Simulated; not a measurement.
## Run report: CH₅FSi, single-point calculation

CH₅FSi, computed with RKS wB97X-V/def2-TZVPP.

The geometry comes from this level: PBE0-D4/def2-TZVP.

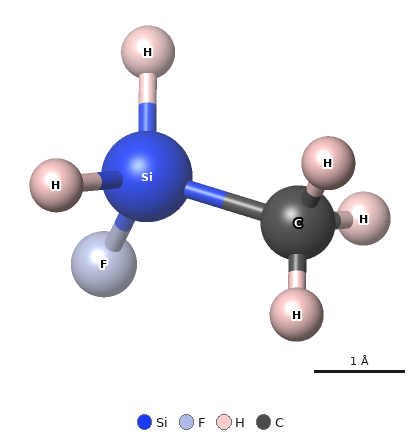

The structure as given in the input (ball-and-stick view, seen at a tilt).

**Input file**
```yaml
crystal:
  periodic: [false, false, false]
  atoms:
    - {symbol: Si, position_ang: [-1.055188, -1.005839, 0.901953]}
    - {symbol: F, position_ang: [-0.688384, -2.297949, 0.024981]}
    - {symbol: H, position_ang: [-2.134069, -1.402485, 1.841895]}
    - {symbol: H, position_ang: [-1.560442, 0.032208, -0.031863]}
    - {symbol: C, position_ang: [0.454746, -0.427286, 1.807419]}
    - {symbol: H, position_ang: [0.216190, 0.458694, 2.402827]}
    - {symbol: H, position_ang: [0.827841, -1.199726, 2.483595]}
    - {symbol: H, position_ang: [1.253532, -0.162626, 1.111042]}
basis:
  gaussian: {orbitals: def2-TZVPP}
hamiltonian: {xc: {name: wB97X-V}}
```

Hardware: 8 threads of AMD EPYC, 31 GiB of memory available, shared host.

Command:
```bash
dft run in.yaml --threads 8 --pin off --events-out ev --progress --plain --max-ram 19148MiB
```

**What the program printed**
```
Functional definition: wB97X-V
  name "wB97X-V"
  cite "Mardirossian & Head-Gordon, Phys. Chem. Chem. Phys. 16, 9904 (2014) doi:10.1039/C3CP54374A"
  cite "Becke, J. Chem. Phys. 107, 8554 (1997) doi:10.1063/1.475007"
  cite "Vydrov & Van Voorhis, J. Chem. Phys. 133, 244103 (2010) doi:10.1063/1.3521275"
  parameter omega = 0.3/bohr
  parameter cx = 0.167
  parameter cx1 = 0.603
  parameter cx2 = 1.194
  parameter css0 = 0.556
  parameter css1 = -0.257
  parameter cos0 = 1.219
  parameter cos1 = -1.850
  parameter b = 6.0
  parameter c = 0.01
  exchange = spin_sum(e_x_unif_sr(omega)*poly(b97_u_x, 1 - cx, cx1, cx2)) + cx*exact_x_sr(omega) + exact_x_lr(omega)
  correlation = spin_sum(e_c_pw_same_spin*poly(b97_u_same, css0, css1))
      + integral(e_c_pw_opposite_spin*poly(b97_u_opposite, cos0, cos1)) + vv10(b, c)
922 factors; their error is unknown
223 factors; integrals over basis functions are off by at most 1.0e-5 eV
mean field evaluation 1: about -11711.1373 eV, gradient 4.3e1 eV
mean field evaluation 2: about -11712.1166 eV, gradient 3.9e1 eV
mean field evaluation 4: about -11714.4576 eV, gradient 1.5e0 eV
mean field evaluation 8: about -11714.4803 eV, gradient 2.8e-1 eV
mean field -11714.48041841 eV, -430.4992150166 hartree, gradient 3.6e-5 eV, S^2 0.000000; 0 other end points of the search recorded, 0 dependent functions left out
reference -11714.48041660 eV, -430.4992149502 hartree; 17, 17 occupied and 157, 157 virtual orbitals, 922 factors
Total energy: -11714.48041660 eV, -430.4992149502 hartree
```

**Results in brief**

```tsv
quantity	value
outcome	converged
total energy	−11714.4804 eV
SCF solution under orbital rotations	stable
wall time	0.8 s (CPU time 5.2 s)
peak memory	0.57 GiB
```
